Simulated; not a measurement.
# Molecular dynamics of SnSiN2H6

- system: SnSiN2H6
- method: RKS r2SCAN/def2-SVP

The geometry comes from this level: PBE0-D4/def2-TZVP. Figures and captions count atoms from 1; the log counts them from 0 in places.

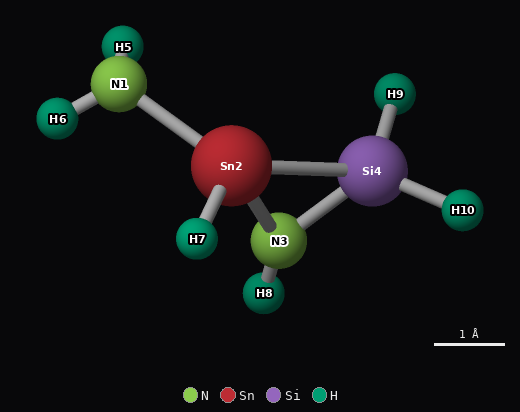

Figure 1. The structure as given in the input (ball-and-stick view, seen at a tilt; atoms are numbered from 1 in the order of the input). Sticks mark near contacts. Bond lengths as drawn: H–N 1.01 Å, H–Si 1.49 Å, H–Sn 1.71 Å, N–Si 1.69 Å, N–Sn 2.02 to 2.11 Å and Si–Sn 2.47 Å.

**Input**
```yaml
crystal:
  periodic: [false, false, false]
  atoms:
    - {symbol: N, position_ang: [-0.258897, 2.244278, 0.367019]}
    - {symbol: Sn, position_ang: [0.778018, 0.509686, 0.295658]}
    - {symbol: N, position_ang: [-0.410762, -1.229253, 0.445240]}
    - {symbol: Si, position_ang: [0.194142, -1.427609, -1.121443]}
    - {symbol: H, position_ang: [-1.096479, 2.248836, -0.199596]}
    - {symbol: H, position_ang: [-0.503336, 2.542211, 1.302453]}
    - {symbol: H, position_ang: [1.889662, 0.627830, 1.586194]}
    - {symbol: H, position_ang: [-0.982197, -1.778454, 1.066006]}
    - {symbol: H, position_ang: [-0.704116, -1.283888, -2.303614]}
    - {symbol: H, position_ang: [1.176965, -2.504739, -1.435016]}
basis:
  gaussian: {orbitals: def2-SVP}
hamiltonian: {xc: {name: r2SCAN}}
md: {timestep: 0.5 fs, n_steps: 30, ensemble: nvt_nose_hoover, temperature: 1000, initial_velocities: maxwell_boltzmann, seed: 377}
```

Hardware: 4 threads of Arm Neoverse V1, 23 GiB of memory available, shared host.

Launch command:
```bash
dft run in.yaml --threads 4 --pin off --events-out ev --progress --plain --max-ram 10444MiB
```

**Log**
```
Functional definition: r2SCAN
  name "r2SCAN"
  cite "Furness, Kaplan, Ning, Perdew & Sun, J. Phys. Chem. Lett. 11, 8208 (2020) doi:10.1021/acs.jpclett.0c02405"
  cite "Furness, Kaplan, Ning, Perdew & Sun, J. Phys. Chem. Lett. 11, 9248 (2020) doi:10.1021/acs.jpclett.0c03077"
  parent r2scan
  parameter k0 = 0.174
  parameter k1 = 0.065
  parameter a1 = 4.9479
  exchange = r2scan_x(k0 = k0, k1 = k1, a1 = a1)
  correlation = r2scan_c
1179 factors; their error is unknown
mean field evaluation 1: about -16766.0160 eV, gradient 8.4e1 eV
mean field evaluation 2: about -16668.2443 eV, gradient 1.8e2 eV
mean field evaluation 4: about -16780.5061 eV, gradient 1.1e1 eV
mean field evaluation 8: about -16780.8564 eV, gradient 1.2e-1 eV
mean field evaluation 16: about -16780.8003 eV, gradient 4.9e-4 eV
mean field -16780.80027820 eV, -616.6830357890 hartree, gradient 1.6e-5 eV, S^2 0.000000; 0 other end points of the search recorded, 0 dependent functions left out
the calculation of the forces begins
reference -16780.80029026 eV, -616.6830362320 hartree; 28, 28 occupied and 74, 74 virtual orbitals, 1179 factors
md step     0: t =     0.00 fs  T =  1000.0 K  F+E_penalty+E_count = -16780.80027820 eV  E_kin = 1.034080 eV  conserved = -16779.76619821 eV  (30 SCF iters)
these checks for a lower state are left out or cut short: starts, cluster_reference, orbital_swaps, neighbouring_geometries, increment
1179 factors; their error is unknown
mean field -16780.79409545 eV, -616.6828085769 hartree, gradient 1.1e-5 eV, S^2 0.000000; 0 other end points of the search recorded, 0 dependent functions left out
the calculation of the forces begins
reference -16780.79410749 eV, -616.6828090196 hartree; 28, 28 occupied and 74, 74 virtual orbitals, 1179 factors
md step     1: t =     0.50 fs  T =   994.1 K  F+E_penalty+E_count = -16780.79409545 eV  E_kin = 1.027939 eV  conserved = -16779.76615665 eV  (30 SCF iters)
[... from here on the SCF iterations and repeated set-up lines of each step are left out, up to the last step ...]
md step     2: t =     1.00 fs  T =   964.4 K  F+E_penalty+E_count = -16780.76290482 eV  E_kin = 0.997257 eV  conserved = -16779.76564833 eV  (30 SCF iters)
md step     3: t =     1.50 fs  T =   918.3 K  F+E_penalty+E_count = -16780.71457698 eV  E_kin = 0.949647 eV  conserved = -16779.76493327 eV  (30 SCF iters)
md step     4: t =     2.00 fs  T =   866.6 K  F+E_penalty+E_count = -16780.66039983 eV  E_kin = 0.896157 eV  conserved = -16779.76425179 eV  (30 SCF iters)
md step     5: t =     2.50 fs  T =   819.6 K  F+E_penalty+E_count = -16780.61127436 eV  E_kin = 0.847527 eV  conserved = -16779.76376719 eV  (30 SCF iters)
md step     6: t =     3.00 fs  T =   784.8 K  F+E_penalty+E_count = -16780.57502574 eV  E_kin = 0.811495 eV  conserved = -16779.76356944 eV  (30 SCF iters)
md step     7: t =     3.50 fs  T =   765.2 K  F+E_penalty+E_count = -16780.55487865 eV  E_kin = 0.791250 eV  conserved = -16779.76369331 eV  (31 SCF iters)
md step     8: t =     4.00 fs  T =   759.0 K  F+E_penalty+E_count = -16780.54889365 eV  E_kin = 0.784876 eV  conserved = -16779.76411769 eV  (30 SCF iters)
md step     9: t =     4.50 fs  T =   759.9 K  F+E_penalty+E_count = -16780.55036813 eV  E_kin = 0.785762 eV  conserved = -16779.76474983 eV  (30 SCF iters)
md step    10: t =     5.00 fs  T =   758.4 K  F+E_penalty+E_count = -16780.54943113 eV  E_kin = 0.784224 eV  conserved = -16779.76540518 eV  (30 SCF iters)
md step    11: t =     5.50 fs  T =   745.1 K  F+E_penalty+E_count = -16780.53605284 eV  E_kin = 0.770495 eV  conserved = -16779.76581813 eV  (30 SCF iters)
md step    12: t =     6.00 fs  T =   714.4 K  F+E_penalty+E_count = -16780.50416447 eV  E_kin = 0.738761 eV  conserved = -16779.76573459 eV  (30 SCF iters)
md step    13: t =     6.50 fs  T =   667.9 K  F+E_penalty+E_count = -16780.45539304 eV  E_kin = 0.690706 eV  conserved = -16779.76509476 eV  (30 SCF iters)
md step    14: t =     7.00 fs  T =   615.0 K  F+E_penalty+E_count = -16780.39966902 eV  E_kin = 0.635962 eV  conserved = -16779.76419755 eV  (32 SCF iters)
md step    15: t =     7.50 fs  T =   568.1 K  F+E_penalty+E_count = -16780.35050649 eV  E_kin = 0.587475 eV  conserved = -16779.76360932 eV  (32 SCF iters)
md step    16: t =     8.00 fs  T =   535.3 K  F+E_penalty+E_count = -16780.31662299 eV  E_kin = 0.553566 eV  conserved = -16779.76372940 eV  (30 SCF iters)
md step    17: t =     8.50 fs  T =   515.0 K  F+E_penalty+E_count = -16780.29616966 eV  E_kin = 0.532532 eV  conserved = -16779.76441243 eV  (32 SCF iters)
md step    18: t =     9.00 fs  T =   497.6 K  F+E_penalty+E_count = -16780.27881696 eV  E_kin = 0.514590 eV  conserved = -16779.76511286 eV  (31 SCF iters)
md step    19: t =     9.50 fs  T =   473.2 K  F+E_penalty+E_count = -16780.25369099 eV  E_kin = 0.489317 eV  conserved = -16779.76537961 eV  (31 SCF iters)
md step    20: t =    10.00 fs  T =   437.3 K  F+E_penalty+E_count = -16780.21620570 eV  E_kin = 0.452195 eV  conserved = -16779.76514158 eV  (32 SCF iters)
md step    21: t =    10.50 fs  T =   392.7 K  F+E_penalty+E_count = -16780.16947045 eV  E_kin = 0.406115 eV  conserved = -16779.76461101 eV  (31 SCF iters)
md step    22: t =    11.00 fs  T =   346.9 K  F+E_penalty+E_count = -16780.12134990 eV  E_kin = 0.358679 eV  conserved = -16779.76405054 eV  (31 SCF iters)
md step    23: t =    11.50 fs  T =   307.9 K  F+E_penalty+E_count = -16780.08048599 eV  E_kin = 0.318351 eV  conserved = -16779.76363540 eV  (31 SCF iters)
md step    24: t =    12.00 fs  T =   282.0 K  F+E_penalty+E_count = -16780.05344280 eV  E_kin = 0.291619 eV  conserved = -16779.76344284 eV  (31 SCF iters)
md step    25: t =    12.50 fs  T =   272.3 K  F+E_penalty+E_count = -16780.04332933 eV  E_kin = 0.281580 eV  conserved = -16779.76349102 eV  (30 SCF iters)
md step    26: t =    13.00 fs  T =   278.0 K  F+E_penalty+E_count = -16780.04941094 eV  E_kin = 0.287517 eV  conserved = -16779.76376736 eV  (31 SCF iters)
md step    27: t =    13.50 fs  T =   295.1 K  F+E_penalty+E_count = -16780.06731266 eV  E_kin = 0.305108 eV  conserved = -16779.76422618 eV  (31 SCF iters)
md step    28: t =    14.00 fs  T =   316.5 K  F+E_penalty+E_count = -16780.08984972 eV  E_kin = 0.327278 eV  conserved = -16779.76476324 eV  (32 SCF iters)
md step    29: t =    14.50 fs  T =   334.6 K  F+E_penalty+E_count = -16780.10879972 eV  E_kin = 0.345983 eV  conserved = -16779.76519999 eV  (31 SCF iters)
these checks for a lower state are left out or cut short: starts, cluster_reference, orbital_swaps, neighbouring_geometries, increment
1179 factors; their error is unknown
mean field -16780.11774818 eV, -616.6579532731 hartree, gradient 1.6e-5 eV, S^2 0.000000; 0 other end points of the search recorded, 0 dependent functions left out
the calculation of the forces begins
reference -16780.11776016 eV, -616.6579537135 hartree; 28, 28 occupied and 74, 74 virtual orbitals, 1179 factors
1179 factors; their error is unknown
mean field evaluation 256: about -16650.6252 eV, gradient 1.8e2 eV
mean field -16780.11774818 eV, -616.6579532731 hartree, gradient 1.7e-5 eV, S^2 0.000000; 1 other end points of the search recorded, 0 dependent functions left out
the calculation of the forces begins
reference -16780.11776016 eV, -616.6579537135 hartree; 28, 28 occupied and 74, 74 virtual orbitals, 1179 factors
md step    30: t =    15.00 fs  T =   343.3 K  F+E_penalty+E_count = -16780.11774818 eV  E_kin = 0.355023 eV  conserved = -16779.76532039 eV  (31 SCF iters)
```

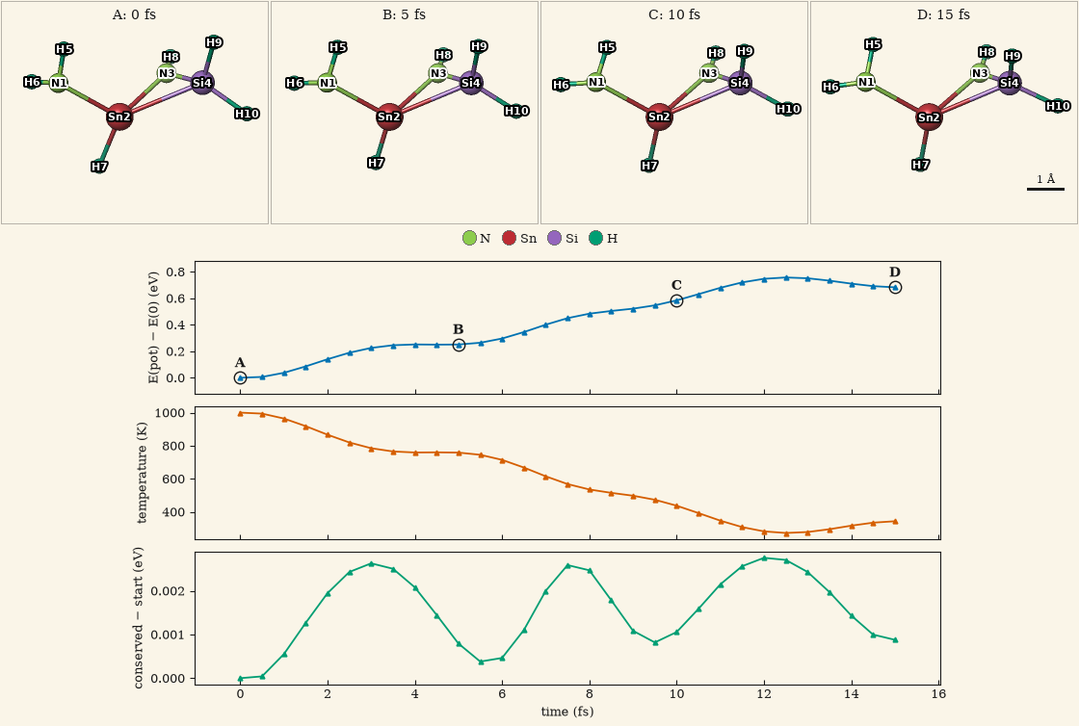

Figure 2. Frames of the molecular dynamics (ball-and-stick, seen at a tilt) above the curves, on which the letters mark them. The trajectory kept here has 31 frames over 15 fs. The temperature starts at 1000 K, ranges from 272 to 1000 K and averages 387 K over the second half. The potential energy ends 0.683 eV above its first value. The conserved quantity stays within 0.0028 eV. After an unweighted best fit of the last frame on the first, the root-mean-square displacement is 0.33 Å, and H6 has moved furthest (0.62 Å).

```
Total energy: -16780.11776016 eV, -616.6579537135 hartree
Atom 0 at    -0.297692     2.321130     0.332267 Å, force    -0.758211    -1.340170    -0.991495 eV/Å
Atom 1 at     0.783213     0.506725     0.287095 Å, force     0.185540     0.793405     2.240062 eV/Å
Atom 2 at    -0.415205    -1.395524     0.504886 Å, force     0.488400     1.338659    -1.212990 eV/Å
Atom 3 at     0.194506    -1.371503    -1.098603 Å, force    -0.267790    -1.410557     0.206066 eV/Å
Atom 4 at    -1.281898     2.081445     0.065105 Å, force     0.982261     0.386950     0.229339 eV/Å
Atom 5 at    -0.334975     3.051734     1.032020 Å, force     0.270046    -0.170134     0.537514 eV/Å
Atom 6 at     1.839914     0.183228     1.710764 Å, force    -0.430196     0.596814    -0.634553 eV/Å
Atom 7 at    -1.081177    -1.973605     0.995477 Å, force    -0.303691    -0.070380     0.199994 eV/Å
Atom 8 at    -0.328374    -0.835292    -2.386937 Å, force    -0.477405    -0.143568    -0.130300 eV/Å
Atom 9 at     0.945916    -2.627719    -1.373903 Å, force     0.311045     0.018981    -0.443638 eV/Å
Dipole moment:    -0.152682     0.118456     0.054341 e Å
```

**Trajectory as extended XYZ (Å, eV, eV/Å), 10 of the 31 frames kept, from step=0 to step=30**
```
10
Properties=species:S:1:pos:R:3:forces:R:3 step=0 time_fs=0.0 energy=-16780.80028 temperature=1000.0
N    -0.2589    2.2443    0.3670    0.1870   0.2599  -0.1096
Sn    0.7780    0.5097    0.2957    0.4253   0.1149  -0.0613
N    -0.4108   -1.2293    0.4452   -0.1688  -0.0365   0.3311
Si    0.1941   -1.4276   -1.1214    0.1179  -0.1473  -0.4631
H    -1.0965    2.2488   -0.1996   -0.2955   0.0290  -0.2006
H    -0.5033    2.5422    1.3025   -0.1227   0.0982   0.3385
H     1.8897    0.6278    1.5862    0.0757   0.0033   0.0947
H    -0.9822   -1.7785    1.0660   -0.2527  -0.2265   0.2711
H    -0.7041   -1.2839   -2.3036   -0.0770   0.0143  -0.1459
H     1.1770   -2.5047   -1.4350    0.1109  -0.1094  -0.0549
10
Properties=species:S:1:pos:R:3:forces:R:3 step=3 time_fs=1.5 energy=-16780.71458 temperature=918.3
N    -0.2628    2.2533    0.3631   -0.0868   0.7885   1.4646
Sn    0.7787    0.5090    0.2944   -0.1771   0.1747  -0.3108
N    -0.4086   -1.2482    0.4505   -0.8257  -0.4471   0.9387
Si    0.1946   -1.4194   -1.1184   -0.0387  -0.1396  -0.3042
H    -1.1090    2.1971   -0.1891   -0.3608   0.1388  -0.1050
H    -0.4987    2.6464    1.3210    0.3030  -0.7503  -1.4661
H     1.8469    0.5600    1.5609    0.5769   0.0928   0.6516
H    -1.0053   -1.8188    1.0716    0.4233   0.4306  -0.4302
H    -0.6647   -1.2181   -2.3181   -0.0992  -0.0270  -0.1842
H     1.1399   -2.5239   -1.3817    0.2852  -0.2615  -0.2545
10
Properties=species:S:1:pos:R:3:forces:R:3 step=7 time_fs=3.5 energy=-16780.55488 temperature=765.2
N    -0.2684    2.2671    0.3613   -0.5583   0.7874   1.2626
Sn    0.7796    0.5081    0.2926   -0.6701   0.3518  -0.3777
N    -0.4076   -1.2744    0.4596   -0.9645  -0.3337   0.8728
Si    0.1952   -1.4086   -1.1147   -0.1761  -0.3190  -0.2302
H    -1.1353    2.1336   -0.1769    0.1771   0.3623   0.3574
H    -0.4829    2.7590    1.2972    0.3472  -1.2652  -1.8526
H     1.8103    0.4727    1.5502    0.9472   0.1354   1.0817
H    -1.0218   -1.8581    1.0647    0.6194   0.6399  -0.5910
H    -0.6153   -1.1315   -2.3430   -0.0312  -0.1249  -0.0730
H     1.1000   -2.5581   -1.3195    0.3095  -0.2339  -0.4500
10
Properties=species:S:1:pos:R:3:forces:R:3 step=10 time_fs=5.0 energy=-16780.54943 temperature=758.4
N    -0.2734    2.2789    0.3621   -0.5278  -0.1011  -0.1630
Sn    0.7801    0.5075    0.2911   -0.6170   0.5166   0.0299
N    -0.4086   -1.2947    0.4680   -0.3850   0.3517   0.1130
Si    0.1955   -1.4009   -1.1121   -0.1909  -0.6047  -0.2211
H    -1.1521    2.0945   -0.1600    0.4853   0.5323   0.5452
H    -0.4625    2.8136    1.2347    0.0996  -0.7938  -0.6676
H     1.8053    0.4106    1.5679    0.7958   0.1650   0.8989
H    -1.0196   -1.8724    1.0455    0.1080   0.1839  -0.0752
H    -0.5791   -1.0696   -2.3638    0.0419  -0.2235   0.0835
H     1.0777   -2.5895   -1.2838    0.1900  -0.0264  -0.5436
10
Properties=species:S:1:pos:R:3:forces:R:3 step=13 time_fs=6.5 energy=-16780.45539 temperature=667.9
N    -0.2792    2.2904    0.3627    0.0468  -1.6632  -2.0743
Sn    0.7805    0.5071    0.2897   -0.2986   0.6459   0.7312
N    -0.4101   -1.3144    0.4766    0.4189   1.2150  -0.8127
Si    0.1956   -1.3935   -1.1097   -0.1603  -0.9548  -0.2150
H    -1.1592    2.0666   -0.1319    0.3431   0.5820   0.4161
H    -0.4402    2.8526    1.1594   -0.2447   0.4738   1.3454
H     1.8172    0.3521    1.6044    0.3860   0.2422   0.3893
H    -1.0155   -1.8831    1.0250   -0.6177  -0.4671   0.5915
H    -0.5420   -1.0124   -2.3828    0.0882  -0.3200   0.2329
H     1.0594   -2.6213   -1.2597    0.0384   0.2462  -0.6044
10
Properties=species:S:1:pos:R:3:forces:R:3 step=17 time_fs=8.5 energy=-16780.29617 temperature=515.0
N    -0.2866    2.3016    0.3585    0.9333  -2.0720  -1.9638
Sn    0.7810    0.5066    0.2880    0.1784   0.7243   1.6609
N    -0.4112   -1.3377    0.4861    0.4813   1.3875  -1.0099
Si    0.1956   -1.3850   -1.1067   -0.1091  -1.3870  -0.2124
H    -1.1604    2.0482   -0.0824   -0.5127   0.3867  -0.0774
H    -0.4182    2.9219    1.1046   -0.1867   0.8452   1.7174
H     1.8442    0.2827    1.6641   -0.1730   0.3951  -0.3262
H    -1.0300   -1.9124    1.0167   -0.5880  -0.4060   0.5199
H    -0.4898   -0.9471   -2.4000    0.0723  -0.4051   0.3356
H     1.0360   -2.6548   -1.2479   -0.0957   0.5313  -0.6440
10
Properties=species:S:1:pos:R:3:forces:R:3 step=20 time_fs=10.0 energy=-16780.21621 temperature=437.3
N    -0.2907    2.3065    0.3518    1.0932  -0.5261  -0.0566
Sn    0.7814    0.5064    0.2871    0.4096   0.7341   2.1474
N    -0.4111   -1.3528    0.4914   -0.2078   0.8129  -0.4782
Si    0.1955   -1.3798   -1.1047   -0.0932  -1.6086  -0.1928
H    -1.1718    2.0446   -0.0457   -0.9457   0.2417  -0.2563
H    -0.4064    2.9931    1.1050    0.1366  -0.6438  -0.0063
H     1.8614    0.2402    1.7023   -0.4452   0.5004  -0.6841
H    -1.0554   -1.9444    1.0234    0.1614   0.2966  -0.1449
H    -0.4488   -0.9081   -2.4049   -0.0020  -0.4155   0.3133
H     1.0164   -2.6672   -1.2551   -0.1067   0.6083  -0.6415
10
Properties=species:S:1:pos:R:3:forces:R:3 step=23 time_fs=11.5 energy=-16780.08049 temperature=307.9
N    -0.2931    2.3104    0.3449    0.5573   0.4261   0.8110
Sn    0.7818    0.5063    0.2866    0.4937   0.7362   2.4189
N    -0.4114   -1.3666    0.4960   -0.6609   0.4283  -0.1628
Si    0.1953   -1.3758   -1.1028   -0.1130  -1.7004  -0.1166
H    -1.2021    2.0466   -0.0139   -0.5061   0.3068  -0.0534
H    -0.3921    3.0512    1.1065    0.2873  -1.7167  -1.0634
H     1.8693    0.2084    1.7261   -0.5777   0.5739  -0.8599
H    -1.0778   -1.9704    1.0275    0.6797   0.7713  -0.5761
H    -0.4079   -0.8779   -2.4031   -0.1222  -0.3739   0.2124
H     0.9946   -2.6668   -1.2761   -0.0381   0.5483  -0.6102
10
Properties=species:S:1:pos:R:3:forces:R:3 step=27 time_fs=13.5 energy=-16780.06731 temperature=295.1
N    -0.2953    2.3165    0.3374   -0.5074   0.0102   0.2489
Sn    0.7826    0.5065    0.2866    0.3978   0.7563   2.4559
N    -0.4132   -1.3838    0.5016   -0.3363   0.6884  -0.5217
Si    0.1950   -1.3725   -1.1004   -0.1930  -1.6028   0.0768
H    -1.2551    2.0602    0.0280    0.6463   0.4606   0.2673
H    -0.3636    3.0731    1.0750    0.2869  -1.5309  -0.7848
H     1.8606    0.1853    1.7293   -0.5694   0.6137  -0.8387
H    -1.0863   -1.9805    1.0148    0.4520   0.5749  -0.3823
H    -0.3580   -0.8498   -2.3942   -0.3263  -0.2527   0.0077
H     0.9649   -2.6489   -1.3243    0.1493   0.2823  -0.5289
10
Properties=species:S:1:pos:R:3:forces:R:3 step=30 time_fs=15.0 energy=-16780.11775 temperature=343.3
N    -0.2977    2.3211    0.3323   -0.7582  -1.3402  -0.9915
Sn    0.7832    0.5067    0.2871    0.1855   0.7934   2.2401
N    -0.4152   -1.3955    0.5049    0.4884   1.3387  -1.2130
Si    0.1945   -1.3715   -1.0986   -0.2678  -1.4106   0.2061
H    -1.2819    2.0814    0.0651    0.9823   0.3870   0.2293
H    -0.3350    3.0517    1.0320    0.2700  -0.1701   0.5375
H     1.8399    0.1832    1.7108   -0.4302   0.5968  -0.6346
H    -1.0812   -1.9736    0.9955   -0.3037  -0.0704   0.2000
H    -0.3284   -0.8353   -2.3869   -0.4774  -0.1436  -0.1303
H     0.9459   -2.6277   -1.3739    0.3110   0.0190  -0.4436
```

**Results in brief**

| quantity | value |
| --- | --- |
| outcome | finished |
| mean temperature over the second half | 387 K |
| trajectory | 30 steps, 15 fs |
| ensemble | nvt_nose_hoover |
| temperature in the input | 1000 K |
| time step | 0.5 fs |
| potential energy (last step) | −16780.1178 eV |
| SCF solution under orbital rotations (last step) | stable |
| largest force (length of the vector) (last step) | 2.384 eV/Å |
| dipole moment (last step) | 0.96 D |
| wall time | 65 s (CPU time 4.1 min) |
| peak memory | 0.17 GiB |

**Remarks**

So short a trajectory is not equilibrated. The mean temperature stays far from the 1000 K of the thermostat over the second half: the run isn't equilibrated.
